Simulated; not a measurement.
# ZnAu: what the settings do to the optical spectrum

Aim: to see which settings the spectrum of ZnAu depends on, and what each costs.

Main program and level: unnamed code; DFT, PBE, plane-wave PAW, default files, scalar-relativistic, independent-particle optical response without local fields.

## Step 1: The starting structure

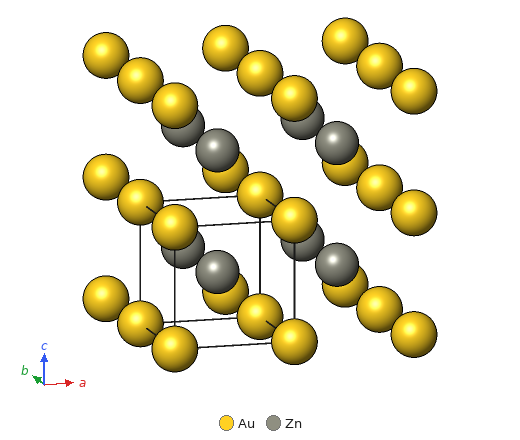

Start, viewed slightly off an axis; gold yellow, zinc grey. 2×2×2 cells are drawn. Some periodic images of atoms are drawn too.

## Step 2: Spectrum

The spectrum is a sum over vertical transitions between filled and empty bands at the fixed density, so many empty bands are needed.

input.yaml reads:

```yaml
crystal:
  lattice:
    - [3.147, 0.0, 0.0]
    - [0.0, 3.147, 0.0]
    - [0.0, 0.0, 3.147]
  atoms:
    - { symbol: Au, position: [0.0, 0.0, 0.0] }
    - { symbol: Zn, position: [0.5, 0.5, 0.5] }
kpoints:
  mp_grid: { grid: [9, 9, 9] }
scf:
  occupations: { method: fermi_dirac, width: 0.05 }
hamiltonian:
  xc: pbe
  pseudopotentials: { kind: paw }
output:
  optics:
    e_range: [0, 20]
    de: 0.05
    sigma: 0.15
    drude_damping: 0.05
    nscf_kmesh: { grid: [12, 12, 12] }
    bands: { spectra_wanted_up_to: 20 }
```

On the command line:

```sh
$ dft run input.yaml --threads 4 --pin off --max-ram 8192MiB --backend cpu --events-out ev --progress --plain --runs-dir out
```

Numbers of over 12 decimals in the logs are rounded to 6 here.

Output:

```text
[...]
Crystal: 2 atoms, lattice volume = 31.167 Å³
Basis set: ecut = 420 eV, 619 PW (Γ)
Bands: 20, of which v1, the nominal top of the filled ones, is band 16 counted from 1 (15 counted from 0)
[...]
Space group: Pm-3m (ITA 221), of the structure as read, at distance tolerance 3.1e-5 Å
k-points: 35 of 729
[...]
preconditioner: auto → none  [insulator: Δε(μ)=0.243 eV  Ē_g=12.731 eV  σ=0.050 eV  W_gap=0.72  n_scr=6 (ndim 8)  ℏωp=31.9 eV  f_vac=0.000  D(μ)=0.61/eV (n_scr^D=0)  ε∞_Penn≈7.3]
[...]
SCF 1 converged in 9 iterations: F = -16468.759517 eV  dr2 = 2.12e-12
[...]
SCF converged after 9 iterations
Free energy (F): -16468.759517 eV
[...]
Fermi energy:    17.168039 eV
[...]
(head of the table of spectra)
# intraband_term = drude
# n_periodic_directions = 3
# eps1_interband_at_0(xx yy zz xy xz yz) = 28.337791 28.337791 28.337791 -0.000000 0.000000 -0.000000
# eps1_interband_at_0_completed(xx yy zz) = 28.473760 28.473760 28.473760
# k_sum = mesh_cells
# eps2_relative_error = 0.0026
# drude_weight_relative_error = 0.0013
# eps1_interband_at_0_relative_error = 0.0037
# f_sum_interband_n_eff(xx yy zz) = 15.588685 15.588685 15.588685
# f_sum_interband_n_eff_momentum_only(xx yy zz) = 9.433724 9.433724 9.433724
# fermi_ev = 17.086584
# fermi_mp_grid = 12 12 12
# fermi_mp_shift = 0 0 0
# occupation_method = fermi_dirac
# smearing_width_ev = 5e-2
# drude_damping_ev = 5e-2
# drude_plasma_energy_squared_ev2(xx yy zz xy xz yz) = 89.290375 89.290375 89.290375 0.000000 0.000000 0.000000
# drude_plasma_energy_ev(xx yy zz) = 9.449358 9.449358 9.449358
# f_sum_intraband_n_eff(xx yy zz) = 2.018275 2.018275 2.018275
# f_sum_n_eff(xx yy zz) = 17.606960 17.606960 17.606960 of n_electrons = 31.000000
```

It took 15 s on 4 threads of Intel Xeon Platinum 8488C (Sapphire Rapids), shared host; peak memory 1.1 GiB.

This step gave:

| Item | Value |
| --- | --- |
| main peak of the optical conductivity above 1 eV, first axis | 7.839 eV |
| Drude plasma energy, first axis | 9.449 eV |
| bands summed | 36 |
| spectra valid up to | 32.34 eV |
| program's estimate of the k-sum error in Im epsilon | 0.26 % |
| electrons in the f-sum | 17.61 |

The Im ε, any direction has structure finer than the step of the table below, so its rows give means over 1 eV, whole bins alone (the curve runs from 0.3 to 20 eV). Peaks (eV: height): 2.2: 13.9, 7.8: 5.00.

The Im ε, any direction by photon energy; means over each step:

```csv
photon energy (eV),"Im ε, any direction"
1,18.2
2,11.1
3,8.92
4,4.05
5,3.65
6,3.76
7,3.91
8,4.26
9,3.36
10,2.64
11,2.13
12,1.87
13,1.87
14,1.80
15,1.68
16,1.79
17,1.72
18,1.31
19,1.13
```

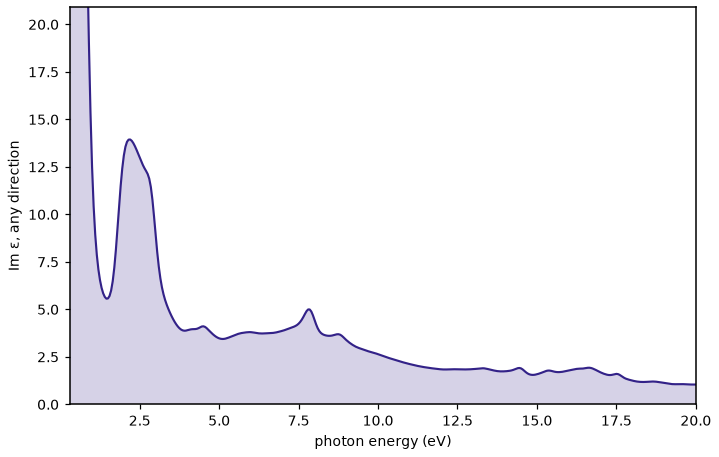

Im ε, any direction, plotted against photon energy.

## Step 3: Functional LDA

The cell stays as it is, so only the potential changes with the functional.

This step: DFT, LDA, plane-wave PAW, default files, scalar-relativistic, independent-particle optical response without local fields.

input.yaml, as its differences from that of step 2:

```diff
@@ -13,3 +13,3 @@
 hamiltonian:
-  xc: pbe
+  xc: lda
   pseudopotentials: { kind: paw }
```

Output:

```text
[...]
Crystal: 2 atoms, lattice volume = 31.167 Å³
Basis set: ecut = 420 eV, 619 PW (Γ)
Bands: 20, of which v1, the nominal top of the filled ones, is band 16 counted from 1 (15 counted from 0)
[...]
k-points: 35 of 729
[...]
SCF 1 converged in 8 iterations: F = -16111.622572 eV  dr2 = 2.48e-12
[...]
SCF converged after 8 iterations
Free energy (F): -16111.622572 eV
[...]
Fermi energy:    16.735301 eV
[...]
(head of the table of spectra)
# intraband_term = drude
# n_periodic_directions = 3
[...]
# eps1_interband_at_0_completed(xx yy zz) = 28.784691 28.784691 28.784691
# k_sum = mesh_cells
# eps2_relative_error = 0.0026
# drude_weight_relative_error = 0.0013
# eps1_interband_at_0_relative_error = 0.0037
# f_sum_interband_n_eff(xx yy zz) = 15.652316 15.652316 15.652316
# f_sum_interband_n_eff_momentum_only(xx yy zz) = 9.480991 9.480991 9.480991
# fermi_ev = 16.658790
# fermi_mp_grid = 12 12 12
# fermi_mp_shift = 0 0 0
# occupation_method = fermi_dirac
# smearing_width_ev = 5e-2
# drude_damping_ev = 5e-2
[...]
# drude_plasma_energy_ev(xx yy zz) = 9.441822 9.441822 9.441822
# f_sum_intraband_n_eff(xx yy zz) = 2.015057 2.015057 2.015057
# f_sum_n_eff(xx yy zz) = 17.667373 17.667373 17.667373 of n_electrons = 31.000000
```

Wall time 15 s (4 threads); peak memory 1.1 GiB; 56 s of CPU time.

Read-outs, printed or worked out from the files:

| Property | Result |
| --- | --- |
| main peak of the optical conductivity above 1 eV, first axis | 7.669 eV |
| Drude plasma energy, first axis | 9.442 eV |
| spectra valid up to | 32.36 eV |
| electrons in the f-sum | 17.67 |

The Im ε has structure finer than the step of the table below, so its rows give means over 1 eV, whole bins alone (the curve runs from 0.3 to 20 eV). Peaks (eV: height): base run 2.2: 13.9, 7.8: 5.00; functional LDA 2.1: 14.3, 7.7: 5.26.

The runs together. The Im ε by photon energy; means over each step:

```csv
photon energy (eV),base run,functional LDA
1,18.2,18.5
2,11.1,11.8
3,8.92,8.57
4,4.05,4.05
5,3.65,3.69
6,3.76,3.92
7,3.91,4.17
8,4.26,4.25
9,3.36,3.32
10,2.64,2.59
11,2.13,2.10
12,1.87,1.85
13,1.87,1.87
14,1.80,1.83
15,1.68,1.62
16,1.79,1.82
17,1.72,1.74
18,1.31,1.30
19,1.13,1.12
```

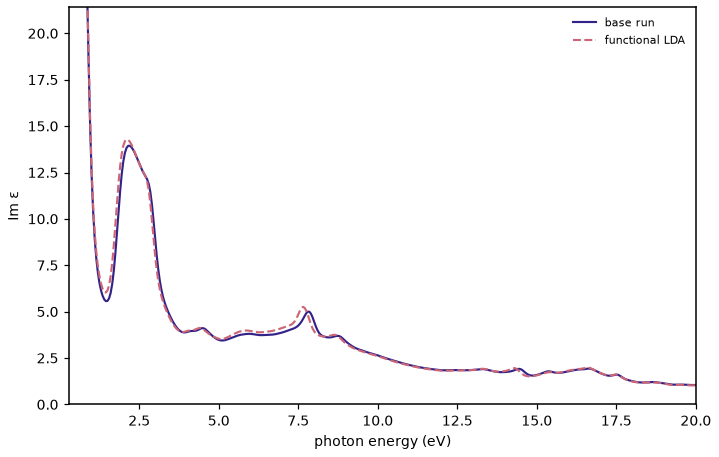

Im ε, plotted against photon energy.

The conductivity's main peak above 1 eV goes from 7.84 to 7.67 eV and the Drude plasma energy along the first axis hardly moves (9.449 to 9.442 eV), at about the same cost.

## Step 4: Functional r2SCAN

r2SCAN is a meta-GGA; through the kinetic-energy density it tends to open gaps somewhat over a GGA.

This step: DFT, r2SCAN, plane-wave PAW, default files, scalar-relativistic, independent-particle optical response without local fields.

input.yaml, as its differences from that of step 3:

```diff
@@ -13,3 +13,3 @@
 hamiltonian:
-  xc: lda
+  xc: r2scan
   pseudopotentials: { kind: paw }
```

Output:

```text
[...]
Crystal: 2 atoms, lattice volume = 31.167 Å³
Basis set: ecut = 500 eV, 751 PW (Γ), exchange–correlation on 96×96×96 points (64 copies of the dense FFT grid, shifted against one another)
Bands: 20, of which v1, the nominal top of the filled ones, is band 16 counted from 1 (15 counted from 0)
[...]
k-points: 35 of 729
[...]
SCF 1 converged in 10 iterations: F = -16489.610894 eV  dr2 = 2.27e-13
[...]
SCF converged after 10 iterations
Free energy (F): -16489.610894 eV
[...]
Fermi energy:    17.050590 eV
[...]
(head of the table of spectra)
# intraband_term = drude
# n_periodic_directions = 3
[...]
# eps1_interband_at_0_completed(xx yy zz) = 26.423844 26.423844 26.423844
# k_sum = mesh_cells
# eps2_relative_error = 0.0026
# drude_weight_relative_error = 0.0013
# eps1_interband_at_0_relative_error = 0.0037
# f_sum_interband_n_eff(xx yy zz) = 16.148249 16.148249 16.148249
# f_sum_interband_n_eff_momentum_only(xx yy zz) = 9.016618 9.016618 9.016618
# fermi_ev = 16.970229
# fermi_mp_grid = 12 12 12
# fermi_mp_shift = 0 0 0
# occupation_method = fermi_dirac
# smearing_width_ev = 5e-2
# drude_damping_ev = 5e-2
[...]
# drude_plasma_energy_ev(xx yy zz) = 9.667030 9.667030 9.667030
# f_sum_intraband_n_eff(xx yy zz) = 2.112330 2.112330 2.112330
# f_sum_n_eff(xx yy zz) = 18.260579 18.260579 18.260579 of n_electrons = 31.000000
```

The job ended after 19 s (4 threads; peak memory 1.1 GiB; 71 s of CPU time).

Numbers from this step:

- main peak of the optical conductivity above 1 eV, first axis: 8.508 eV
- Drude plasma energy, first axis: 9.667 eV
- spectra valid up to: 33.76 eV
- electrons in the f-sum: 18.26

The Im ε has structure finer than the step of the table below, so its rows give means over 1 eV, whole bins alone (the curve runs from 0.3 to 20 eV). Peaks (eV: height): base run 2.2: 13.9, 7.8: 5.00; functional r2SCAN 2.3: 13.7.

The runs together. Table of Im ε by photon energy; means over each step:

```csv
photon energy (eV),base run,functional r2SCAN
1,18.2,18.8
2,11.1,10.1
3,8.92,9.71
4,4.05,3.79
5,3.65,3.52
6,3.76,3.31
7,3.91,3.35
8,4.26,3.76
9,3.36,3.55
10,2.64,2.82
11,2.13,2.28
12,1.87,1.89
13,1.87,1.75
14,1.80,1.73
15,1.68,1.68
16,1.79,1.63
17,1.72,1.71
18,1.31,1.57
19,1.13,1.22
```

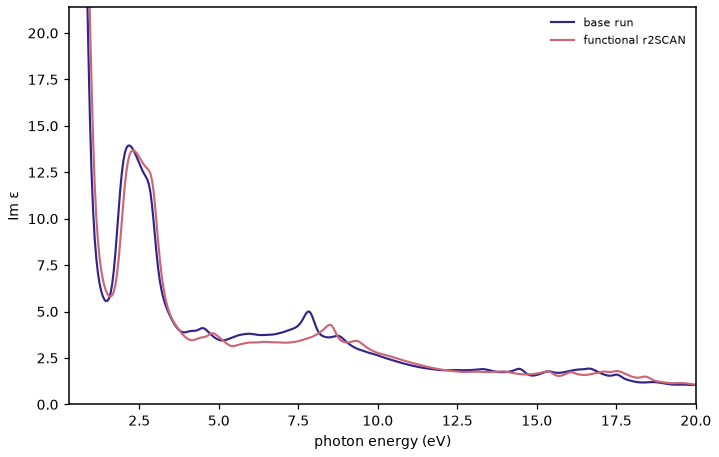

Im ε, plotted against photon energy.

The conductivity's main peak above 1 eV goes from 7.84 to 8.51 eV and the Drude plasma energy along the first axis goes from 9.45 to 9.67 eV, at about the same cost.

## Step 5: Spin-orbit coupling

Does spin-orbit coupling matter here? It needs spinor wave functions, so it costs several times more.

This step: DFT, PBE, plane-wave PAW, default files, with spin-orbit coupling, independent-particle optical response without local fields.

input.yaml, as its differences from that of step 4:

```diff
@@ -13,4 +13,7 @@
 hamiltonian:
-  xc: r2scan
-  pseudopotentials: { kind: paw }
+  xc: pbe
+  pseudopotentials: { kind: paw_fr }
+magnetization:
+  noncollinear: true
+  spin_orbit: true
 output:
```

Output:

```text
[...]
Crystal: 2 atoms, lattice volume = 31.167 Å³
Basis set: ecut = 420 eV, 619 PW (Γ)
Bands: 40, of which v1, the nominal top of the filled ones, is band 31 counted from 1 (30 counted from 0)
[...]
k-points: 35 of 729
[...]
SCF 1 converged in 10 iterations: F = -16506.312016 eV  dr2 = 3.31e-13
[...]
SCF converged after 10 iterations
Magnetization: |M| = 0.0000 μB,  M = (+0.0000, +0.0000, +0.0000) μB
[...]
Free energy (F): -16506.312016 eV
[...]
Fermi energy:    17.152018 eV
[...]
(head of the table of spectra)
# intraband_term = drude
# n_periodic_directions = 3
[...]
# eps1_interband_at_0_completed(xx yy zz) = 21.307355 21.307355 21.307355
# k_sum = mesh_cells
# eps2_relative_error = 0.0049
# drude_weight_relative_error = 0.0033
# eps1_interband_at_0_relative_error = 0.0093
# f_sum_interband_n_eff(xx yy zz) = 15.457491 15.457491 15.457491
# f_sum_interband_n_eff_momentum_only(xx yy zz) = 9.444140 9.444140 9.444140
# fermi_ev = 17.090620
# fermi_mp_grid = 12 12 12
# fermi_mp_shift = 0 0 0
# occupation_method = fermi_dirac
# smearing_width_ev = 5e-2
# drude_damping_ev = 5e-2
[...]
# drude_plasma_energy_ev(xx yy zz) = 9.221823 9.221823 9.221823
# f_sum_intraband_n_eff(xx yy zz) = 1.922247 1.922247 1.922247
# f_sum_n_eff(xx yy zz) = 17.379738 17.379738 17.379738 of n_electrons = 31.000000
```

The job ended after 52 s (4 threads; peak memory 1.6 GiB).

This step gave:

```
main peak of the optical conductivity above 1 eV, first axis : 8.242 eV
Drude plasma energy, first axis                              : 9.222 eV
bands summed                                                 : 71
spectra valid up to                                          : 32.34 eV
program's estimate of the k-sum error in Im epsilon          : 0.49 %
electrons in the f-sum                                       : 17.38
```

The Im ε has structure finer than the step of the table below, so its rows give means over 1 eV, whole bins alone (the curve runs from 0.3 to 20 eV). Peaks (eV: height): base run 2.2: 13.9, 7.8: 5.00; spin-orbit coupling 2.2: 13.7.

The runs together. Table of Im ε by photon energy; means over each step:

```csv
photon energy (eV),base run,spin-orbit coupling
1,18.2,21.0
2,11.1,10.8
3,8.92,9.11
4,4.05,4.78
5,3.65,4.19
6,3.76,3.94
7,3.91,4.12
8,4.26,4.11
9,3.36,3.25
10,2.64,2.63
11,2.13,2.16
12,1.87,1.87
13,1.87,1.87
14,1.80,1.79
15,1.68,1.74
16,1.79,1.73
17,1.72,1.62
18,1.31,1.38
19,1.13,1.14
```

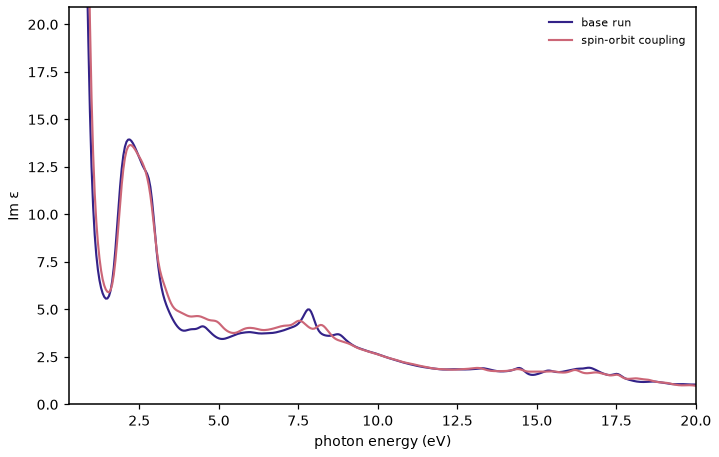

Im ε against photon energy.

The conductivity's main peak above 1 eV goes from 7.84 to 8.24 eV and the Drude plasma energy along the first axis goes from 9.45 to 9.22 eV, at 3.4 times the base run's time.

## Step 6: The ladder

Times are for 4 threads of Intel Xeon Platinum 8488C (Sapphire Rapids), shared host. Results by setting:

```csv
no.,run,"Drude plasma energy, first axis (eV)","main peak of the optical conductivity above 1 eV, first axis (eV)",time,memory (GiB)
1,spectrum,9.449,7.839,15 s,1.1
2,functional LDA,9.442,7.669,15 s,1.1
3,functional r2SCAN,9.667,8.508,19 s,1.1
4,spin-orbit coupling,9.222,8.242,52 s,1.6
```

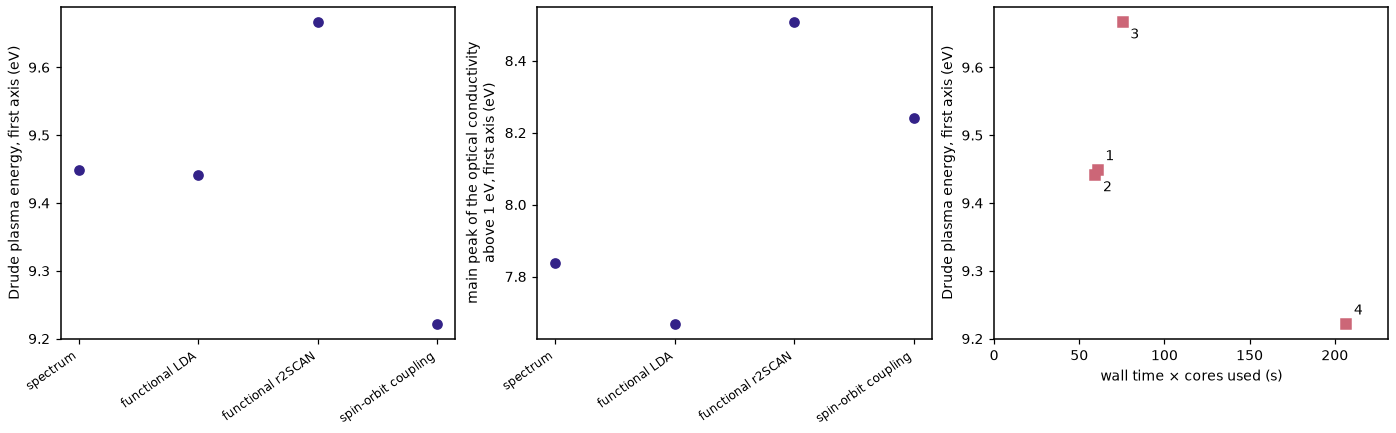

The series as plots; the last panel sets the first result against cost, with the runs numbered as in the table.

## Step 7: Results

- main peak of the optical conductivity above 1 eV, first axis: 7.84 eV
- Drude plasma energy, first axis: 9.45 eV

The Drude plasma energy along the first axis moves most in “spin-orbit coupling” (-2 %) and “functional r2SCAN” (+2 %). It changes by under 1 % in “functional LDA”. Along x the bare Drude plasma energy is 9.4 eV; Re ε first rises through zero at 5.73 eV, far lower, because interband transitions screen the carriers. Im ε is 3.8 there, so the loss peak at that energy is weak. Across the runs of step 6 the Drude plasma energy, first axis runs from 9.22 eV (spin-orbit coupling) to 9.67 eV (functional r2SCAN), while the wall time spans a factor of 3.5. In the base run ε includes the program's bounded estimate of what the bands above those summed add. The carriers' damping of 0.05 eV is typed, not computed; at 0.8 eV the carriers give 32 % of Im ε along the first axis; the rest comes from the sum over bands, which at low energy also holds close bands and the noise of the mesh. Spin-orbit coupling is left out of the base run although heavy atoms are present. The Fermi-Dirac width of 0.05 eV acts as an electron temperature of 580 K in the carriers' term.

[Logs are printed without paths, hosts, clocks, repeated set-up lines and the standing remarks that a program may print on its own settings, such as how far it seeks lower states.]

[Hosts, paths, dates, database ids (printed as entryN), source tags and the programs' standing remarks are cut or masked in the printed files.]
